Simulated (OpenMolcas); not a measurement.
## Multiconfigurational calculation, with input and output: Cr⁴⁺

- system: Cr⁴⁺, among 4 point charges of −2.5 e at 1.77 Å, tetrahedron (Td), whose field is part of the energies.
- method: state-averaged CASSCF, active space 2 electrons in the shell 3d, basis ANO-RCC-VDZP, DKH2 scalar Hamiltonian, spin-orbit coupling by RASSI with atomic mean-field integrals (OpenMolcas)

## The input
```
&GATEWAY
Coord
1

Cr 0.0 0.0 0.0
Basis=ANO-RCC-VDZP
Group=NoSym
NoMove
AngMom=0.0 0.0 0.0
AMFI
XField
4 Angstrom 0
1.021910 1.021910 1.021910 -2.500000
1.021910 -1.021910 -1.021910 -2.500000
-1.021910 1.021910 -1.021910 -2.500000
-1.021910 -1.021910 1.021910 -2.500000
&SEWARD
&RASSCF
FileOrb=start.orb
Symmetry=1
Spin=3
nActEl=2 0 0
Inactive=9
Ras2=5
CIRoot=10 10 1
SDav=10
CIMx=300
Iter=120 100
PrWF=0.3
OrbListing=Nothing
MaxOrb=0
>>> COPY $Project.JobIph JOB001
&RASSCF
FileOrb=start.orb
Symmetry=1
Spin=1
nActEl=2 0 0
Inactive=9
Ras2=5
CIRoot=15 15 1
SDav=15
CIMx=300
Iter=120 100
PrWF=0.3
OrbListing=Nothing
MaxOrb=0
>>> COPY $Project.JobIph JOB002
&RASSI
NrOfJobIphs=2 10 15
1 2 3 4 5 6 7 8 9 10
1 2 3 4 5 6 7 8 9 10 11 12 13 14 15
IphNames
JOB001
JOB002
EJob
SpinOrbit
DIPRint=1.0
SOCoupling=1000.0
Subsets=2
Property=9
'ANGMOM' 1 'ANGMOM' 2 'ANGMOM' 3 'MLTPL  1' 1 'MLTPL  1' 2 'MLTPL  1' 3
'AMFI' 1 'AMFI' 2 'AMFI' 3
SOProperty=3
'ANGMOM' 1 'ANGMOM' 2 'ANGMOM' 3
```

The file start.orb holds starting orbitals from an earlier step. A driver script formed the levels outside the program, from RASSI's spin-orbit matrix and the active-space energies, averaged over the components of each term or state.

Command:
```bash
OMP_NUM_THREADS=1 MOLCAS_MEM=1689 MOLCAS_PROJECT=a pymolcas a.inp > a.log  # once for each step of the input, in one work folder
```

## The program's output (extracts)
```
--- SEWARD ---
Basis set label: CR.ANO-RCC...5S4P2D1F.

      Electronic valence basis set:
      ------------------
      Associated Effective Charge  24.000000 au
      Associated Actual Charge     24.000000 au
      Nuclear Model: Point charge

      Shell  nPrim  nBasis  Cartesian Spherical Contaminant
         s      21       5        X
         p      15       4        X
         d      10       2                 X
         f       6       1                 X
                  Relativistic Douglas-Kroll-Hess integrals:
                    - DKH order of Hamiltonian: 2
                    - DKH order of Properties : 0
                  Atomic mean-field integrals
--- RASSCF ---
Wave function specifications:
      -----------------------------

      Number of closed shell electrons          18
      Number of electrons in active shells       2
      Max number of holes in RAS1 space          0
      Max nr of electrons in RAS3 space          0
      Number of inactive orbitals                9
      Number of active orbitals                  5
      Number of secondary orbitals              20
      Spin quantum number                      1.0
      State symmetry                             1
Orbital specifications:
      -----------------------

      Symmetry species                           1
                                                 a
      Frozen orbitals                            0
      Inactive orbitals                          9
      Active orbitals                            5
      RAS1 orbitals                              0
      RAS2 orbitals                              5
      RAS3 orbitals                              0
      Secondary orbitals                        20
      Deleted orbitals                           0
      Number of basis functions                 34
      Number of CSFs                            10
      Number of root(s) required                10
      Iter CI   SX   CI       RASSCF       Energy    max ROT     max BLB   max BLB  Level Ln srch  Step   QN
          iter iter root      energy       change     param      element    value   shift minimum  type update
 Nr of preliminary CI iterations:   1
      Total energies have been shifted. Add                -1000.00 au
        1   1    8    0   -57.49982469    0.00E+00  -2.88E-01*   8  21 1 -5.96E-01*  0.00   0.00    SX    NO
        2   1    8    0   -57.92505327   -4.25E-01*  3.30E-02    7  20 1  1.76E-01*  0.22   0.00    SX    NO
        3   1    7    0   -57.93726548   -1.22E-02* -1.95E-02    8  21 1 -2.26E-02*  0.15   0.00    SX    NO
        4   1    7    0   -57.93813259   -8.67E-04*  9.72E-03    9  22 1  1.22E-02*  0.17   0.00    SX    NO
        5   1    7    0   -57.93825895   -1.26E-04* -3.49E-03    7  20 1 -4.07E-03*  0.16   0.71    QN   YES
        6   1    6    0   -57.93828619   -2.72E-05* -1.57E-04    9  10 1  2.74E-04*  0.16   1.01    QN   YES
        7   1    5    0   -57.93828631   -1.28E-07*  4.08E-05    9  10 1  1.01E-04*  0.16   0.99    QN   YES
        8   1    5    0   -57.93828633   -1.61E-08* -6.27E-06    9  10 1  1.65E-05   0.16   1.18    QN   YES
        9   1    2    0   -57.93828633   -4.61E-10   2.20E-07    6  16 1 -8.64E-07   0.16   1.01    QN   YES
      Convergence after  9 iterations
       10   1    2    0   -57.93828633   -1.14E-12   2.20E-07    6  16 1 -1.19E-07   0.16   1.01    QN   YES
      Natural orbitals and occupation numbers for root  1
      sym 1:   0.000000   0.000000   1.000000   0.000000   1.000000
      Natural orbitals and occupation numbers for root  2
      sym 1:   0.221953   0.778047   0.778047   0.000000   0.221953
      Natural orbitals and occupation numbers for root  3
      sym 1:   0.786950   0.213050   0.786950  -0.000000   0.213050
::    RASSCF root number  1 Total energy:  -1057.97944282
::    RASSCF root number  2 Total energy:  -1057.96673548
::    RASSCF root number  3 Total energy:  -1057.96673548
::    RASSCF root number  4 Total energy:  -1057.96673548
::    RASSCF root number  5 Total energy:  -1057.95678869
::    RASSCF root number  6 Total energy:  -1057.95678869
::    RASSCF root number  7 Total energy:  -1057.95678869
::    RASSCF root number  8 Total energy:  -1057.87761599
::    RASSCF root number  9 Total energy:  -1057.87761599
::    RASSCF root number 10 Total energy:  -1057.87761599
--- RASSCF ---
Wave function specifications:
      -----------------------------

      Number of closed shell electrons          18
      Number of electrons in active shells       2
      Max number of holes in RAS1 space          0
      Max nr of electrons in RAS3 space          0
      Number of inactive orbitals                9
      Number of active orbitals                  5
      Number of secondary orbitals              20
      Spin quantum number                      0.0
      State symmetry                             1
Orbital specifications:
      -----------------------

      Symmetry species                           1
                                                 a
      Frozen orbitals                            0
      Inactive orbitals                          9
      Active orbitals                            5
      RAS1 orbitals                              0
      RAS2 orbitals                              5
      RAS3 orbitals                              0
      Secondary orbitals                        20
      Deleted orbitals                           0
      Number of basis functions                 34
      Number of CSFs                            15
      Number of root(s) required                15
      Iter CI   SX   CI       RASSCF       Energy    max ROT     max BLB   max BLB  Level Ln srch  Step   QN
          iter iter root      energy       change     param      element    value   shift minimum  type update
 Nr of preliminary CI iterations:   1
      Total energies have been shifted. Add                -1000.00 au
        1   1    7    0   -57.85395561    0.00E+00  -1.65E-02   11  24 1 -8.40E-03*  0.16   0.00    SX    NO
        2   1    7    0   -57.85461142   -6.56E-04*  4.06E-03    7  20 1 -8.96E-03*  0.15   0.00    SX    NO
        3   1    6    0   -57.85465714   -4.57E-05* -1.92E-03    7  20 1  2.22E-03*  0.15   0.00    SX    NO
        4   1    6    0   -57.85466315   -6.00E-06*  7.86E-04    7  20 1 -9.41E-04*  0.15   0.00    SX    NO
        5   1    6    0   -57.85466402   -8.71E-07* -2.32E-04    7  20 1  3.41E-04*  0.15   0.72    QN   YES
        6   1    4    0   -57.85466417   -1.54E-07*  2.08E-06    7  11 1 -8.65E-06   0.15   1.00    QN   YES
        7   1    3    0   -57.85466417   -9.64E-11  -1.08E-06    7  11 1 -2.93E-06   0.15   1.29    QN   YES
      Convergence after  7 iterations
        8   1    3    0   -57.85466417   -8.87E-12  -1.08E-06    6  16 1  2.65E-07   0.15   1.29    QN   YES
      Natural orbitals and occupation numbers for root  1
      sym 1:   0.815150   0.184141   0.000003   0.185557   0.815150
      Natural orbitals and occupation numbers for root  2
      sym 1:   0.815150   0.062326   0.060910   0.246464   0.815150
      Natural orbitals and occupation numbers for root  3
      sym 1:   0.000807   0.702445   0.315521   0.294690   0.686537
::    RASSCF root number  1 Total energy:  -1057.90040936
::    RASSCF root number  2 Total energy:  -1057.90040936
::    RASSCF root number  3 Total energy:  -1057.88975342
::    RASSCF root number  4 Total energy:  -1057.88975342
::    RASSCF root number  5 Total energy:  -1057.88975342
::    RASSCF root number  6 Total energy:  -1057.85892646
::    RASSCF root number  7 Total energy:  -1057.85518149
::    RASSCF root number  8 Total energy:  -1057.85518149
::    RASSCF root number  9 Total energy:  -1057.85518149
::    RASSCF root number 10 Total energy:  -1057.84964605
::    RASSCF root number 11 Total energy:  -1057.84964605
::    RASSCF root number 12 Total energy:  -1057.84612741
::    RASSCF root number 13 Total energy:  -1057.84612741
::    RASSCF root number 14 Total energy:  -1057.84612741
::    RASSCF root number 15 Total energy:  -1057.68773833
--- RASSI ---
SPIN-FREE ENERGIES:
  (Shifted by EMIN (a.u.) =      -1057.9794428232)

 SF State       Relative EMIN(au)   Rel lowest level(eV)    D:o, cm**(-1)      L_eff

     1             0.0000000000        0.0000000000              0.0000         3.0
     2             0.0127073469        0.3457845248           2788.9403         3.0
     3             0.0127073469        0.3457845248           2788.9403         3.0
     4             0.0127073469        0.3457845248           2788.9403         3.0
     5             0.0226541312        0.6164503148           4972.0071         3.0
     6             0.0226541312        0.6164503148           4972.0071         3.0
     7             0.0226541312        0.6164503148           4972.0071         3.0
    11             0.0790334665        2.1506101837          17345.8409         2.2
    12             0.0790334665        2.1506101837          17345.8409         2.2
    13             0.0896894010        2.4405729341          19684.5482         2.1
    14             0.0896894010        2.4405729341          19684.5482         2.1
    15             0.0896894010        2.4405729341          19684.5482         2.1
    10             0.1018268289        2.7708491727          22348.4057         1.0
     8             0.1018268289        2.7708491727          22348.4057         1.0
     9             0.1018268289        2.7708491727          22348.4057         1.0
    16             0.1205163648        3.2794173504          26450.2847         4.0
    17             0.1242613320        3.3813231011          27272.2100         4.0
    18             0.1242613320        3.3813231011          27272.2100         4.0
    19             0.1242613320        3.3813231011          27272.2100         4.0
    20             0.1297967711        3.5319500721          28487.0985         3.9
    21             0.1297967711        3.5319500721          28487.0985         3.9
    22             0.1333154103        3.6276971222          29259.3505         3.9
    23             0.1333154103        3.6276971222          29259.3505         3.9
    24             0.1333154103        3.6276971222          29259.3505         3.9
    25             0.2917044913        7.9376835836          64021.7357         0.1
     Dipole printing threshold changed to   1.00000000E+00

++ Dipole transition strengths (spin-free states):
   -----------------------------------------------
     for osc. strength at least  1.00000000E+00

  ( Max oscillator strength is only    9.1242267728661420E-006 )
--
Eigenvalues of complex Hamiltonian:
   -----------------------------------
  (Shifted by EMIN (a.u.) =      -1057.9794428232)

 SO State       Relative EMIN(au)   Rel lowest level(eV)    D:o, cm**(-1)     J-value

     1            -0.0003995838        0.0000000000              0.0000         2.4
     2            -0.0003995838        0.0000000000              0.0000         2.4
     3            -0.0003995838        0.0000000000              0.0000         2.4
     4             0.0119496400        0.3360394991           2710.3413         2.4
     5             0.0123070182        0.3457642545           2788.7768         2.3
     6             0.0123070182        0.3457642545           2788.7768         2.3
     7             0.0124245243        0.3489617588           2814.5664         2.6
     8             0.0124245243        0.3489617588           2814.5664         2.5
     9             0.0124245243        0.3489617588           2814.5664         2.5
    10             0.0128815638        0.3613984378           2914.8750         2.6
    11             0.0128815638        0.3613984378           2914.8750         2.6
    12             0.0128815638        0.3613984378           2914.8750         2.5
    13             0.0217401268        0.6024522168           4859.1048         2.4
    14             0.0217401268        0.6024522168           4859.1048         2.4
    15             0.0217401268        0.6024522168           4859.1048         2.4
    16             0.0221853751        0.6145680398           4956.8255         2.8
    17             0.0221853751        0.6145680398           4956.8255         2.5
    18             0.0239711194        0.6631606187           5348.7511         2.0
    19             0.0239711194        0.6631606186           5348.7511         3.4
    20             0.0239711194        0.6631606186           5348.7511         3.4
    21             0.0248985788        0.6883980734           5552.3049         3.2
    22             0.0789505936        2.1592283264          17415.3509         2.1
    23             0.0789505936        2.1592283264          17415.3509         1.3
    24             0.0893741835        2.4428686568          19703.0645         1.2
    25             0.0893741835        2.4428686568          19703.0645         1.8
    26             0.0893741835        2.4428686568          19703.0645         1.8
    27             0.1002429866        2.7386238557          22088.4910         0.1
    28             0.1010710230        2.7611558732          22270.2240         0.7
    29             0.1010710230        2.7611558732          22270.2240         0.7
    30             0.1010710230        2.7611558732          22270.2240         1.0
    31             0.1027456418        2.8067245718          22637.7604         1.0
    32             0.1027456418        2.8067245718          22637.7604         2.0
    33             0.1029576563        2.8124937820          22684.2922         1.1
    34             0.1029576563        2.8124937820          22684.2922         1.8
    35             0.1029576563        2.8124937820          22684.2922         1.8
    36             0.1205423890        3.2909987347          26543.6949         3.2
    37             0.1242836398        3.3928033545          27364.8045         3.3
    38             0.1242836398        3.3928033545          27364.8045         3.7
    39             0.1242836398        3.3928033545          27364.8045         2.3
    40             0.1298299160        3.5437252204          28582.0715         2.8
    41             0.1298299160        3.5437252204          28582.0715         3.3
Weights of the five most important spin-orbit-free states for each spin-orbit state.

 SO State  Total energy (au)           Spin-free states, spin, and weights
 -------------------------------------------------------------------------------------------------------
    1        -0.000400       1 1.0  0.9705    3 1.0  0.0138    2 1.0  0.0117    4 1.0  0.0035   14 0.0  0.0002
    2        -0.000400       1 1.0  0.9705    2 1.0  0.0142    4 1.0  0.0133    3 1.0  0.0015   13 0.0  0.0002
    3        -0.000400       1 1.0  0.9705    3 1.0  0.0137    4 1.0  0.0122    2 1.0  0.0031   15 0.0  0.0002
    4         0.011950       4 1.0  0.3333    3 1.0  0.3333    2 1.0  0.3333    6 1.0  0.0000    7 1.0  0.0000
    5         0.012307       4 1.0  0.5946    3 1.0  0.1835    2 1.0  0.1469    5 1.0  0.0349    6 1.0  0.0302
    6         0.012307       2 1.0  0.4698    3 1.0  0.4332    7 1.0  0.0405    4 1.0  0.0221    6 1.0  0.0191
    7         0.012425       4 1.0  0.4711    2 1.0  0.3454    3 1.0  0.1286    1 1.0  0.0290    5 1.0  0.0128
    8         0.012425       4 1.0  0.4683    3 1.0  0.3446    2 1.0  0.1322    1 1.0  0.0290    6 1.0  0.0128
    9         0.012425       3 1.0  0.4719    2 1.0  0.4675    1 1.0  0.0290    6 1.0  0.0122    5 1.0  0.0088
   10         0.012882       4 1.0  0.4671    3 1.0  0.3899    2 1.0  0.1253    7 1.0  0.0068    5 1.0  0.0060
   11         0.012882       4 1.0  0.4748    2 1.0  0.4047    3 1.0  0.1027    5 1.0  0.0077    7 1.0  0.0057
   12         0.012882       3 1.0  0.4897    2 1.0  0.4522    4 1.0  0.0403    6 1.0  0.0085    7 1.0  0.0052
```

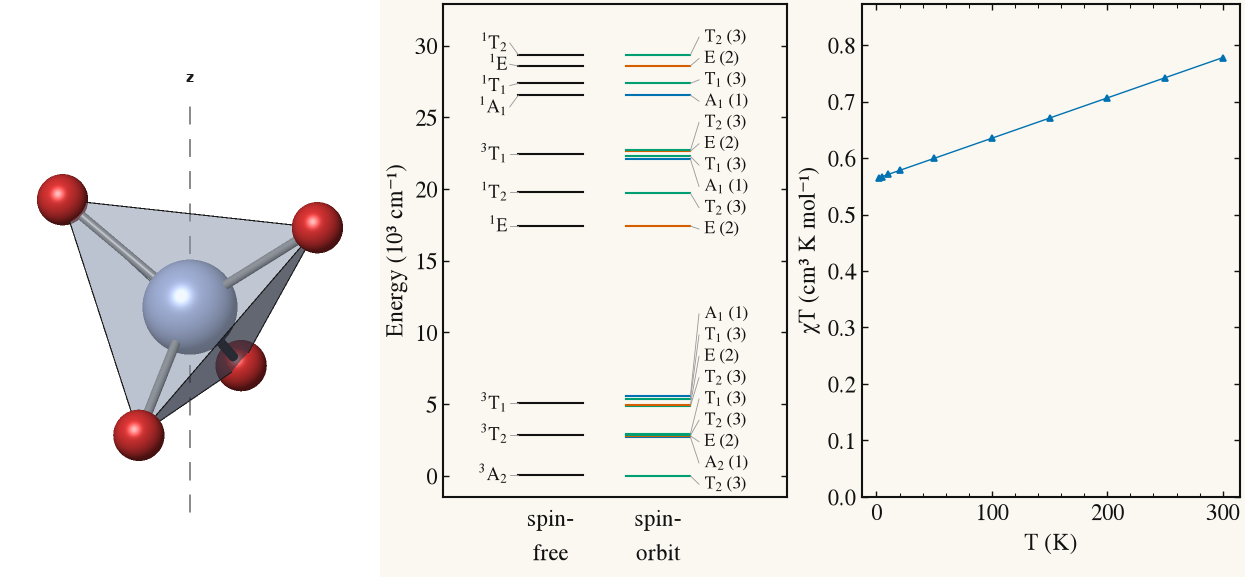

Fig. 1: Cr⁴⁺ (3d²) among 4 point charges of −2.5 e at 1.77 Å, arranged as: tetrahedron (Td), with its levels and susceptibility. Labels give the representation in O, Td, D4 or D3 as the site allows (double group for half-integer spin) where it could be assigned and, in brackets, the degeneracy; spin-free states, where drawn, share the zero of the spin-orbit levels. Powder susceptibility by Van Vleck's formula. The ground level is T₂, 3-fold degenerate, 100 % from states of spin multiplicity 3. The next level lies at 2,710 cm⁻¹ (A₂). The lowest spin-free state is ³A₂, from the free-ion F term; of the same spin there follow at 2,790 cm⁻¹ (³T₂), 4,970 cm⁻¹ (³T₁) and 22,300 cm⁻¹ (³T₁) above it. A ligand-field fit to the spin-free states gives |10Dq| = 2,880 cm⁻¹, B = 1,260 and C = 4,730 cm⁻¹ (rms misfit 70 cm⁻¹). χT is 0.565 cm³ K mol⁻¹ at 2 K and 0.778 at 300 K, an effective moment of 2.49 μB.

## Results in brief

```tsv
quantity	value
outcome	converged
energy of the lowest spin-free term	−1057.97944 hartree
energy of the lowest spin-orbit level	−1057.97984 hartree
largest spread among components of a term	0.0 cm⁻¹
hardware	1 thread of Arm Neoverse V2, 24 GiB of memory available, shared host
wall time	4.3 s
```

## Notes

Without dynamic correlation the splittings between terms come out too large, often by 20 to 50 %. Limits: point charges lack covalency, field too small at true ligand charges.
